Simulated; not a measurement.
The calculation's input:

```
crystal:
  lattice:
    - [1.9490437341, 1.12528092454, 7.44459490093]
    - [-1.9490437341, 1.12528092454, 7.44459490093]
    - [0.0, -2.25056184909, 7.44459490093]
  atoms:
    - { symbol: Lu, position: [0.0, 0.0, 0.0] }
    - { symbol: Tl, position: [0.5, 0.5, 0.5] }
    - { symbol: S, position: [0.732542587962, 0.732542587962, 0.732542587962] }
    - { symbol: S, position: [0.267457412038, 0.267457412038, 0.267457412038] }
kpoints:
  mp_grid: { grid: [6, 6, 6] }
scf:
  occupations: { method: fixed }
hamiltonian:
  xc: pbesol
  pseudopotentials: { kind: paw }
relax:
  f_tol: 0.002
  max_steps: 80
output:
  forces: true
  stress: true
  write_density: true
  write_potential: true
  elf: true
  volumetric_format: npy
```

Command:

```sh
dft run input.yaml --threads 1 --pin off --max-ram 3072MiB --backend cpu --events-out ev --progress --plain --runs-dir out
```

Below, planes, directions and counts refer to the conventional cell (a = 3.90 Å, b = 3.90 Å, c = 22.33 Å, α = 90.00°, β = 90.00°, γ = 120.00°).

Space group R-3m; a structure from a database of computed crystals, not necessarily the ambient phase.

Computed with DFT, PBEsol, PAW with the program's default frozen-core files, scalar-relativistic; relaxation of atoms.

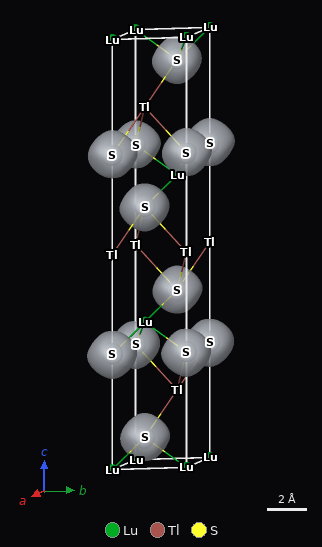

LuTlS2. Isosurface of the electron localisation function at 0.7 (grey), seen slightly off an axis. Only the valence region is drawn (cores and ρ < 0.01 e/Å³ removed). Sticks mark near contacts.

Core electrons are frozen (PAW), and the valence fields are smoothed inside the atomic spheres.

**Describe the localisation domains.**

At this value the surface marks out six regions wrapped around S (the valence shell of each), counted in one cell of 12 atoms. Regions shared between cells count once. Profiles from the grid: Lu–S (2.68 Å): the ELF peaks at about 0.85 in the valence shell of S, 0.8 Å from its nucleus, and is about 0.30 at the midpoint. Tl–S (3.19 Å): the ELF peaks at about 0.85 in the valence shell of S, 0.8 Å from its nucleus, and drops to about 0.15 between the two atoms.

**Does the calculation give a band gap?**

It is gapped, with a Kohn–Sham gap of 1.1 eV on the k-point mesh (the band edges may lie off the mesh, which would make the gap smaller).

Cost: the PBEsol relaxation behind this (4 atoms in its input) took 24 s on one thread of Arm Neoverse V2, with a peak memory of 0.42 GiB. The host was shared, so the time is rough. The program was a development build.
